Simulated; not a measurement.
# C2H5AlN2: a spread of methods and bases

Aim: run C2H5AlN2 under a spread of inputs, and see what each costs and gives.

Program: an electronic-structure code, Gaussian basis. Level of theory: the settings change from run to run. These are calculated values, not measurements.

## (1) The molecule

An earlier PBE0-D4 in a triple-zeta def2 set relaxation fixed the geometry.

10 atoms, charge 0, spin multiplicity 1.

Atoms are counted from 1 here; the program's logs count them from 0.

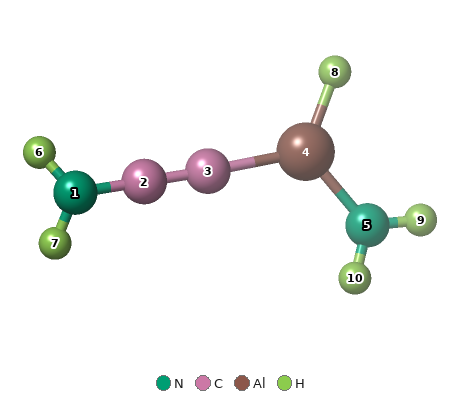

The geometry (nitrogen teal, carbon pink, aluminium brown, hydrogen green); atoms are numbered from 1 in the order of the file.

## (2) B2GP-PLYP/def2-mTZVP

This run has atoms shaken by 0.15 Å, relativity set to scalar.

in.yaml

```yaml
crystal:
  periodic: [false, false, false]
  atoms:
    - {symbol: N, position_ang: [1.976138, -0.831946, -1.874287]}
    - {symbol: C, position_ang: [0.875988, -0.778284, -1.238857]}
    - {symbol: C, position_ang: [0.320551, -0.359780, -0.055928]}
    - {symbol: Al, position_ang: [-0.810706, -0.112910, 1.184622]}
    - {symbol: N, position_ang: [-1.620889, 1.611189, 1.411655]}
    - {symbol: H, position_ang: [1.936073, -1.787402, -2.258267]}
    - {symbol: H, position_ang: [1.659664, -0.305878, -2.487453]}
    - {symbol: H, position_ang: [-1.398398, -1.481481, 2.414440]}
    - {symbol: H, position_ang: [-2.094907, 1.856830, 2.480300]}
    - {symbol: H, position_ang: [-1.354276, 2.358820, 0.942272]}
basis:
  gaussian: {orbitals: def2-mTZVP}
hamiltonian: {xc: {name: B2GP-PLYP}, pseudopotentials: {relativity: scalar}}
output: {forces: true}
```

Launch:

```
$ dft run in.yaml --threads 2 --pin off --events-out ev --progress --plain --max-ram 4352MiB
```

What it wrote:

```text
Functional definition: B2GP-PLYP
  name "B2GP-PLYP"
  cite "Karton, Tarnopolsky, Lamère, Schatz & Martin, J. Phys. Chem. A 112, 12868 (2008) doi:10.1021/jp801805p"
  cite "Becke, Phys. Rev. A 38, 3098 (1988) doi:10.1103/PhysRevA.38.3098"
  cite "Lee, Yang & Parr, Phys. Rev. B 37, 785 (1988) doi:10.1103/PhysRevB.37.785"
  parameter a = 0.65
  parameter c = 0.36
  exchange = (1 - a)*b88_x + a*exact_x
  correlation = (1 - c)*lyp_c + c*(mp2_os + mp2_ss)
1031 factors; integrals over basis functions are off by at most 1.1e-3 eV
mean field evaluation 1: about -11714.1469 eV, gradient 6.3e1 eV
mean field evaluation 2: about -11714.2507 eV, gradient 6.3e1 eV
mean field evaluation 4: about -11722.1003 eV, gradient 1.3e1 eV
mean field evaluation 8: about -11722.5435 eV, gradient 3.1e-1 eV
mean field evaluation 16: about -11722.5523 eV, gradient 3.3e-3 eV
mean field -11722.55229872 eV, -430.7958511465 hartree, gradient 3.3e-6 eV, S^2 0.000000; 0 other end points of the search recorded, 0 dependent functions left out; unrestricted orbitals would lower it
9 core orbitals not correlated: weight in the atoms' cores, before any rotation towards them, 1.000 or more for the frozen orbitals, at most 0.000 for the correlated occupied ones
reference -11722.55243470 eV, -430.7958561439 hartree; 13, 13 occupied and 91, 91 virtual orbitals, 1031 factors
second order -22.12532335 eV of doubles, -0.00000000 eV of singles
the calculation of the forces begins
Total energy: -11730.51755111 eV, -431.0885687729 hartree
Relativity: scalar
Atom 0 at     1.976138    -0.831946    -1.874287 Å, force     5.265633    -7.815644     2.815119 eV/Å
Atom 1 at     0.875988    -0.778284    -1.238857 Å, force    -6.910745     3.237799    14.024967 eV/Å
Atom 2 at     0.320551    -0.359780    -0.055928 Å, force     5.395097    -3.476833   -10.885714 eV/Å
Atom 3 at    -0.810706    -0.112910     1.184622 Å, force    -5.513212     1.209541     5.746772 eV/Å
Atom 4 at    -1.620889     1.611189     1.411655 Å, force    -2.293278    -6.033045     6.668222 eV/Å
Atom 5 at     1.936073    -1.787402    -2.258267 Å, force     1.252385     0.232194    -0.432616 eV/Å
Atom 6 at     1.659664    -0.305878    -2.487453 Å, force    -1.334876     6.971525    -9.479931 eV/Å
Atom 7 at    -1.398398    -1.481481     2.414440 Å, force     0.803488     1.855095    -1.593914 eV/Å
Atom 8 at    -2.094907     1.856830     2.480300 Å, force     1.923883    -0.725452    -4.471945 eV/Å
Atom 9 at    -1.354276     2.358820     0.942272 Å, force     1.411625     4.544821    -2.390961 eV/Å
Dipole moment:     0.380382     0.006140    -0.722646 e Å
```

Run time: 8.5 s. Hardware: 2 threads of Arm Neoverse V1, shared host.

Largest force 15.967 eV/Å, dipole 3.92 D.

## (3) wB97X/cc-pVDZ

This run has density fitting with def2-universal-jkfit, high accuracy.

in.yaml

```yaml
crystal:
  periodic: [false, false, false]
  atoms:
    - {symbol: N, position_ang: [1.964372, -0.935321, -2.003259]}
    - {symbol: C, position_ang: [1.077640, -0.681063, -1.041423]}
    - {symbol: C, position_ang: [0.304272, -0.434674, -0.131858]}
    - {symbol: Al, position_ang: [-0.880659, -0.110301, 1.294567]}
    - {symbol: N, position_ang: [-1.574607, 1.503260, 1.485704]}
    - {symbol: H, position_ang: [2.113599, -1.903667, -2.239500]}
    - {symbol: H, position_ang: [1.964369, -0.316139, -2.798386]}
    - {symbol: H, position_ang: [-1.289395, -1.228980, 2.333107]}
    - {symbol: H, position_ang: [-2.214439, 1.766212, 2.216997]}
    - {symbol: H, position_ang: [-1.381952, 2.289472, 0.887050]}
basis:
  gaussian: {orbitals: cc-pVDZ, fitting: {mean_field: def2-universal-jkfit}}
hamiltonian: {xc: {name: wB97X}}
accuracy: high
output: {forces: true}
```

Same command.

What it wrote:

```text
Functional definition: wB97X
  name "wB97X"
  cite "Chai & Head-Gordon, J. Chem. Phys. 128, 084106 (2008) doi:10.1063/1.2834918"
  cite "Becke, J. Chem. Phys. 107, 8554 (1997) doi:10.1063/1.475007"
  parameter omega = 0.3/bohr
  parameter cx = 0.157706
  parameter cx1 = 0.726479
  parameter cx2 = 1.04760
  parameter cx3 = -5.70635
  parameter cx4 = 13.2794
  parameter css1 = -4.33879
  parameter css2 = 18.2308
  parameter css3 = -31.7430
  parameter css4 = 17.2901
  parameter cos1 = 2.37031
  parameter cos2 = -11.3995
  parameter cos3 = 6.58405
  parameter cos4 = -3.78132
  # The coefficients of nought are those of the uniform gas.
  exchange = spin_sum(e_x_unif_sr(omega)*poly(b97_u_x, 1 - cx, cx1, cx2, cx3, cx4)) + cx*exact_x_sr(omega)
      + exact_x_lr(omega)
  correlation = spin_sum(e_c_pw_same_spin*poly(b97_u_same, 1, css1, css2, css3, css4))
      + integral(e_c_pw_opposite_spin*poly(b97_u_opposite, 1, cos1, cos2, cos3, cos4))
522 factors; integrals over basis functions are off by at most 3.7e-1 eV
522 factors; integrals over basis functions are off by at most 3.2e-7 eV
mean field evaluation 1: about -11723.0449 eV, gradient 5.7e1 eV
mean field evaluation 2: about -11724.8282 eV, gradient 5.1e1 eV
mean field evaluation 4: about -11730.2226 eV, gradient 2.1e0 eV
mean field evaluation 8: about -11730.2387 eV, gradient 7.0e-2 eV
mean field evaluation 16: about -11730.2387 eV, gradient 3.9e-5 eV
mean field -11730.23874881 eV, -431.0783229773 hartree, gradient 4.3e-8 eV, S^2 0.000000; 0 other end points of the search recorded, 0 dependent functions left out
the calculation of the forces begins
reference -11730.23874503 eV, -431.0783228385 hartree; 22, 22 occupied and 77, 77 virtual orbitals, 522 factors
Total energy: -11730.23874503 eV, -431.0783228385 hartree
Atom 0 at     1.964372    -0.935321    -2.003259 Å, force     0.485604    -0.013663    -0.176072 eV/Å
Atom 1 at     1.077640    -0.681063    -1.041423 Å, force     0.101811    -0.051538    -0.165825 eV/Å
Atom 2 at     0.304272    -0.434674    -0.131858 Å, force    -0.326874     0.091669     0.364941 eV/Å
Atom 3 at    -0.880659    -0.110301     1.294567 Å, force    -0.008842    -0.273390     0.132310 eV/Å
Atom 4 at    -1.574607     1.503260     1.485704 Å, force    -0.001439    -0.029150     0.009046 eV/Å
Atom 5 at     2.113599    -1.903667    -2.239500 Å, force    -0.008112    -0.238543    -0.065747 eV/Å
Atom 6 at     1.964369    -0.316139    -2.798386 Å, force    -0.043679     0.140884    -0.199565 eV/Å
Atom 7 at    -1.289395    -1.228980     2.333107 Å, force    -0.019011    -0.051142     0.048593 eV/Å
Atom 8 at    -2.214439     1.766212     2.216997 Å, force    -0.216943     0.133219     0.229111 eV/Å
Atom 9 at    -1.381952     2.289472     0.887050 Å, force     0.037485     0.291653    -0.176790 eV/Å
Dipole moment:     0.139031     0.082117    -0.524406 e Å
```

It took 17 s on 2 threads of Arm Neoverse V1, shared host.

Largest force 0.517 eV/Å, dipole 2.64 D.

## (4) B3LYP5/aug-cc-pVTZ

Changes to in.yaml since step 3:

```diff
@@ -14,5 +14,4 @@
 basis:
-  gaussian: {orbitals: cc-pVDZ, fitting: {mean_field: def2-universal-jkfit}}
-hamiltonian: {xc: {name: wB97X}}
-accuracy: high
+  gaussian: {orbitals: aug-cc-pVTZ}
+hamiltonian: {xc: {name: B3LYP5}}
 output: {forces: true}
```

Same command.

What it wrote:

```text
Functional definition: B3LYP5
  name "B3LYP5"
  cite "Stephens, Devlin, Chabalowski & Frisch, J. Phys. Chem. 98, 11623 (1994) doi:10.1021/j100096a001"
  cite "Becke, Phys. Rev. A 38, 3098 (1988) doi:10.1103/PhysRevA.38.3098"
  cite "Lee, Yang & Parr, Phys. Rev. B 37, 785 (1988) doi:10.1103/PhysRevB.37.785"
  cite "Vosko, Wilk & Nusair, Can. J. Phys. 58, 1200 (1980) doi:10.1139/p80-159"
  parameter a0 = 0.2
  parameter ax = 0.72
  parameter ac = 0.81
  exchange = (1 - a0 - ax)*slater_x + ax*b88_x + a0*exact_x
  correlation = (1 - ac)*vwn5_c + ac*lyp_c
1479 factors; their error is unknown
mean field evaluation 1: about -11712.0547 eV, gradient 9.6e1 eV
mean field evaluation 2: about -11679.0303 eV, gradient 1.4e2 eV
mean field evaluation 4: about -11730.2826 eV, gradient 1.3e1 eV
mean field evaluation 8: about -11730.6158 eV, gradient 1.1e-1 eV
mean field evaluation 16: about -11730.6060 eV, gradient 2.1e-4 eV
mean field -11730.60603483 eV, -431.0918204895 hartree, gradient 1.7e-5 eV, S^2 0.000000; 0 other end points of the search recorded, 0 dependent functions left out
the calculation of the forces begins
reference -11730.60637321 eV, -431.0918329249 hartree; 22, 22 occupied and 327, 327 virtual orbitals, 1479 factors
Total energy: -11730.60637321 eV, -431.0918329249 hartree
Atom 0 at     1.964372    -0.935321    -2.003259 Å, force     0.137659    -0.040150    -0.151766 eV/Å
Atom 1 at     1.077640    -0.681063    -1.041423 Å, force    -0.225064     0.068111     0.267380 eV/Å
Atom 2 at     0.304272    -0.434674    -0.131858 Å, force     0.105568    -0.030072    -0.119254 eV/Å
Atom 3 at    -0.880659    -0.110301     1.294567 Å, force     0.030587    -0.275386     0.080369 eV/Å
Atom 4 at    -1.574607     1.503260     1.485704 Å, force    -0.080872     0.171829     0.031005 eV/Å
Atom 5 at     2.113599    -1.903667    -2.239500 Å, force     0.031730    -0.024723    -0.040199 eV/Å
Atom 6 at     1.964369    -0.316139    -2.798386 Å, force     0.029119     0.000089    -0.047845 eV/Å
Atom 7 at    -1.289395    -1.228980     2.333107 Å, force     0.010680     0.040735    -0.030992 eV/Å
Atom 8 at    -2.214439     1.766212     2.216997 Å, force    -0.027225     0.040814     0.017024 eV/Å
Atom 9 at    -1.381952     2.289472     0.887050 Å, force    -0.012183     0.048752    -0.005723 eV/Å
Dipole moment:     0.157466     0.040843    -0.512069 e Å
```

It took 22 s on 2 threads of Arm Neoverse V1, shared host; peak memory 1.2 GiB.

Largest force 0.356 eV/Å, dipole 2.58 D.

## (5) rPW86-PBE/def2-mTZVP

Set apart from the defaults: atoms shaken by 0.03 Å, D4 dispersion, the search for lower states set to full.

in.yaml

```yaml
crystal:
  periodic: [false, false, false]
  atoms:
    - {symbol: N, position_ang: [1.928719, -0.929989, -1.993224]}
    - {symbol: C, position_ang: [1.109385, -0.716660, -1.060564]}
    - {symbol: C, position_ang: [0.327845, -0.403142, -0.135104]}
    - {symbol: Al, position_ang: [-0.876968, -0.114694, 1.290598]}
    - {symbol: N, position_ang: [-1.549039, 1.478998, 1.472459]}
    - {symbol: H, position_ang: [2.142134, -1.894005, -2.214645]}
    - {symbol: H, position_ang: [1.976762, -0.340200, -2.857114]}
    - {symbol: H, position_ang: [-1.297521, -1.208368, 2.315406]}
    - {symbol: H, position_ang: [-2.211424, 1.781595, 2.215168]}
    - {symbol: H, position_ang: [-1.413502, 2.282042, 0.910027]}
basis:
  gaussian: {orbitals: def2-mTZVP}
hamiltonian: {xc: {name: rPW86-PBE}, dispersion: d4}
scf: {lower_state_search: full}
```

Same command.

What it wrote:

```text
Functional definition: rPW86-PBE
  name "rPW86-PBE"
  cite "Murray, Lee & Langreth, J. Chem. Theory Comput. 5, 2754 (2009) doi:10.1021/ct900365q"
  cite "Perdew, Burke & Ernzerhof, Phys. Rev. Lett. 77, 3865 (1996) doi:10.1103/PhysRevLett.77.3865"
  parent pbe
  exchange = rpw86_x
  correlation = pbe_c
1095 factors; their error is unknown
mean field evaluation 1: about -11728.1112 eV, gradient 1.1e2 eV
mean field evaluation 2: about -11645.9160 eV, gradient 1.8e2 eV
mean field evaluation 4: about -11747.4548 eV, gradient 4.4e1 eV
mean field evaluation 8: about -11751.7330 eV, gradient 3.4e-1 eV
mean field evaluation 16: about -11751.7035 eV, gradient 5.1e-4 eV
mean field evaluation 32: about -11712.6845 eV, gradient 5.1e1 eV
mean field -11751.70351880 eV, -431.8671387251 hartree, gradient 3.6e-5 eV, S^2 0.000000; 1 other end points of the search recorded, 0 dependent functions left out
reference -11751.70364026 eV, -431.8671431887 hartree; 22, 22 occupied and 91, 91 virtual orbitals, 1095 factors
Total energy: -11751.89552688 eV, -431.8741948920 hartree
```

Run time: 5.5 s. Hardware: 2 threads of Arm Neoverse V1, shared host.

## (6) PBE/def2-SVPD

Set apart from the defaults: multiplicity 3, restricted open-shell orbitals, a point charge of 0.50 e beside it, D3(BJ) with three-body dispersion, the search for lower states set to off.

in.yaml

```yaml
crystal:
  periodic: [false, false, false]
  atoms:
    - {symbol: N, position_ang: [1.964372, -0.935321, -2.003259]}
    - {symbol: C, position_ang: [1.077640, -0.681063, -1.041423]}
    - {symbol: C, position_ang: [0.304272, -0.434674, -0.131858]}
    - {symbol: Al, position_ang: [-0.880659, -0.110301, 1.294567]}
    - {symbol: N, position_ang: [-1.574607, 1.503260, 1.485704]}
    - {symbol: H, position_ang: [2.113599, -1.903667, -2.239500]}
    - {symbol: H, position_ang: [1.964369, -0.316139, -2.798386]}
    - {symbol: H, position_ang: [-1.289395, -1.228980, 2.333107]}
    - {symbol: H, position_ang: [-2.214439, 1.766212, 2.216997]}
    - {symbol: H, position_ang: [-1.381952, 2.289472, 0.887050]}
basis:
  gaussian: {orbitals: def2-SVPD, point_charges: [{charge: 0.50, position_ang: [6.193, 0.558, 0.646]}]}
magnetization: {spin_polarized: false, initial_magnetization: 2}
hamiltonian: {xc: {name: PBE}, dispersion: d3bjatm}
scf: {lower_state_search: off}
output: {forces: true}
```

The command is unchanged.

What it wrote:

```text
Functional definition: PBE
  name "PBE"
  cite "Perdew, Burke & Ernzerhof, Phys. Rev. Lett. 77, 3865 (1996) doi:10.1103/PhysRevLett.77.3865"
  parent pbe
  parameter kappa = 0.804
  parameter beta = 0.06672455060314922
  exchange = pbe_x(kappa = kappa, mu = beta*pi^2/3)
  correlation = pbe_c(beta = beta)
these checks for a lower state are left out or cut short: stability, starts, cluster_reference, orbital_swaps, neighbouring_geometries, increment
1237 factors; their error is unknown
mean field evaluation 1: about -11682.7182 eV, gradient 9.7e1 eV
mean field evaluation 2: about -11387.9509 eV, gradient 2.5e2 eV
mean field evaluation 4: about -11676.3218 eV, gradient 9.3e1 eV
mean field evaluation 8: about -11712.1081 eV, gradient 4.4e0 eV
mean field evaluation 16: about -11682.7182 eV, gradient 9.7e1 eV
mean field -11712.15864625 eV, -430.4138914636 hartree, gradient 1.4e-6 eV, S^2 2.000000; 0 other end points of the search recorded, 0 dependent functions left out
the calculation of the forces begins
reference -11712.15870388 eV, -430.4138935812 hartree; 23, 21 occupied and 121, 123 virtual orbitals, 1237 factors
Total energy: -11712.32913641 eV, -430.4201568612 hartree
Atom 0 at     1.964372    -0.935321    -2.003259 Å, force    -0.059103     0.139207     0.517639 eV/Å
Atom 1 at     1.077640    -0.681063    -1.041423 Å, force     3.503026    -0.985505    -3.895312 eV/Å
Atom 2 at     0.304272    -0.434674    -0.131858 Å, force    -3.293925     1.219828     3.722033 eV/Å
Atom 3 at    -0.880659    -0.110301     1.294567 Å, force     0.428124    -2.051421     0.521279 eV/Å
Atom 4 at    -1.574607     1.503260     1.485704 Å, force    -0.406521     1.293322    -0.065929 eV/Å
Atom 5 at     2.113599    -1.903667    -2.239500 Å, force     0.205925    -0.792010    -0.255230 eV/Å
Atom 6 at     1.964369    -0.316139    -2.798386 Å, force     0.069120     0.476591    -0.734758 eV/Å
Atom 7 at    -1.289395    -1.228980     2.333107 Å, force    -0.056465    -0.081330     0.059240 eV/Å
Atom 8 at    -2.214439     1.766212     2.216997 Å, force    -0.427870     0.189111     0.472370 eV/Å
Atom 9 at    -1.381952     2.289472     0.887050 Å, force     0.060387     0.594090    -0.367207 eV/Å
Dipole moment:     0.278890     0.283274    -0.939171 e Å
Checks for a lower state left out: stability, starts, cluster_reference, orbital_swaps, neighbouring_geometries, increment
```

It took 4.8 s on 2 threads of Arm Neoverse V1, shared host.

Largest force 5.331 eV/Å, dipole 4.90 D.

## (7) PBE0/STO-3G

Set apart from the defaults: atoms shaken by 0.15 Å.

in.yaml

```yaml
crystal:
  periodic: [false, false, false]
  atoms:
    - {symbol: N, position_ang: [2.034731, -1.266748, -2.002505]}
    - {symbol: C, position_ang: [1.270573, -0.481115, -1.003021]}
    - {symbol: C, position_ang: [0.085976, -0.348491, 0.245852]}
    - {symbol: Al, position_ang: [-0.690130, -0.317463, 1.416289]}
    - {symbol: N, position_ang: [-1.699134, 1.563834, 1.535997]}
    - {symbol: H, position_ang: [1.947854, -2.023523, -2.083141]}
    - {symbol: H, position_ang: [1.999257, -0.297002, -2.770186]}
    - {symbol: H, position_ang: [-1.179399, -1.047667, 2.052848]}
    - {symbol: H, position_ang: [-2.221452, 1.838051, 2.112316]}
    - {symbol: H, position_ang: [-1.401229, 2.135399, 0.750709]}
basis:
  gaussian: {orbitals: STO-3G}
hamiltonian: {xc: {name: PBE0}}
```

Launched as before.

What it wrote:

```text
Functional definition: PBE0
  name "PBE0"
  cite "Adamo & Barone, J. Chem. Phys. 110, 6158 (1999) doi:10.1063/1.478522"
  cite "Perdew, Burke & Ernzerhof, Phys. Rev. Lett. 77, 3865 (1996) doi:10.1103/PhysRevLett.77.3865"
  parent pbe
  parameter a = 0.25
  parameter kappa = 0.804
  parameter beta = 0.06672455060314922
  exchange = (1 - a)*pbe_x(kappa = kappa, mu = beta*pi^2/3) + a*exact_x
  correlation = pbe_c(beta = beta)
435 factors; integrals over basis functions are off by at most 6.5e-5 eV
mean field evaluation 1: about -11547.5434 eV, gradient 4.7e1 eV
mean field evaluation 2: about -11396.1901 eV, gradient 1.5e2 eV
mean field evaluation 4: about -11553.6546 eV, gradient 2.0e1 eV
mean field evaluation 8: about -11555.6345 eV, gradient 4.4e-1 eV
mean field evaluation 16: about -11555.5421 eV, gradient 6.1e-4 eV
mean field -11555.54208063 eV, -424.6583388354 hartree, gradient 4.2e-5 eV, S^2 0.000000; 0 other end points of the search recorded, 0 dependent functions left out
reference -11555.54210209 eV, -424.6583396242 hartree; 22, 22 occupied and 12, 12 virtual orbitals, 435 factors
Total energy: -11555.54210209 eV, -424.6583396242 hartree
```

Wall time 0.7 s (2 threads of Arm Neoverse V1, shared host).

## (8) r2SCAN/aug-cc-pVTZ

Options: charge +1, multiplicity 2, restricted open-shell orbitals.

in.yaml

```yaml
crystal:
  periodic: [false, false, false]
  atoms:
    - {symbol: N, position_ang: [1.964372, -0.935321, -2.003259]}
    - {symbol: C, position_ang: [1.077640, -0.681063, -1.041423]}
    - {symbol: C, position_ang: [0.304272, -0.434674, -0.131858]}
    - {symbol: Al, position_ang: [-0.880659, -0.110301, 1.294567]}
    - {symbol: N, position_ang: [-1.574607, 1.503260, 1.485704]}
    - {symbol: H, position_ang: [2.113599, -1.903667, -2.239500]}
    - {symbol: H, position_ang: [1.964369, -0.316139, -2.798386]}
    - {symbol: H, position_ang: [-1.289395, -1.228980, 2.333107]}
    - {symbol: H, position_ang: [-2.214439, 1.766212, 2.216997]}
    - {symbol: H, position_ang: [-1.381952, 2.289472, 0.887050]}
basis:
  gaussian: {orbitals: aug-cc-pVTZ}
total_charge: 1
magnetization: {spin_polarized: false, initial_magnetization: 1}
hamiltonian: {xc: {name: r2SCAN}}
```

The command is unchanged.

What it wrote:

```text
Functional definition: r2SCAN
  name "r2SCAN"
  cite "Furness, Kaplan, Ning, Perdew & Sun, J. Phys. Chem. Lett. 11, 8208 (2020) doi:10.1021/acs.jpclett.0c02405"
  cite "Furness, Kaplan, Ning, Perdew & Sun, J. Phys. Chem. Lett. 11, 9248 (2020) doi:10.1021/acs.jpclett.0c03077"
  parent r2scan
  parameter k0 = 0.174
  parameter k1 = 0.065
  parameter a1 = 4.9479
  exchange = r2scan_x(k0 = k0, k1 = k1, a1 = a1)
  correlation = r2scan_c
1476 factors; their error is unknown
mean field evaluation 1: about -11688.3496 eV, gradient 1.2e2 eV
mean field evaluation 2: about -11533.4246 eV, gradient 2.2e2 eV
mean field evaluation 4: about -11706.5362 eV, gradient 6.6e1 eV
mean field evaluation 8: about -11721.2233 eV, gradient 1.5e1 eV
mean field evaluation 16: about -11688.3564 eV, gradient 1.2e2 eV
mean field evaluation 32: about -11721.5955 eV, gradient 2.6e0 eV
mean field evaluation 64: about -11678.2959 eV, gradient 8.6e1 eV
mean field -11722.33720295 eV, -430.7879465230 hartree, gradient 2.8e-5 eV, S^2 0.750000; 3 other end points of the search recorded, 0 dependent functions left out
reference -11722.33722706 eV, -430.7879474090 hartree; 22, 21 occupied and 327, 328 virtual orbitals, 1476 factors
Total energy: -11722.33722706 eV, -430.7879474090 hartree
```

It took 1.8 min on 2 threads of Arm Neoverse V1, shared host; peak memory 0.99 GiB.

[end of part 1 of 2]
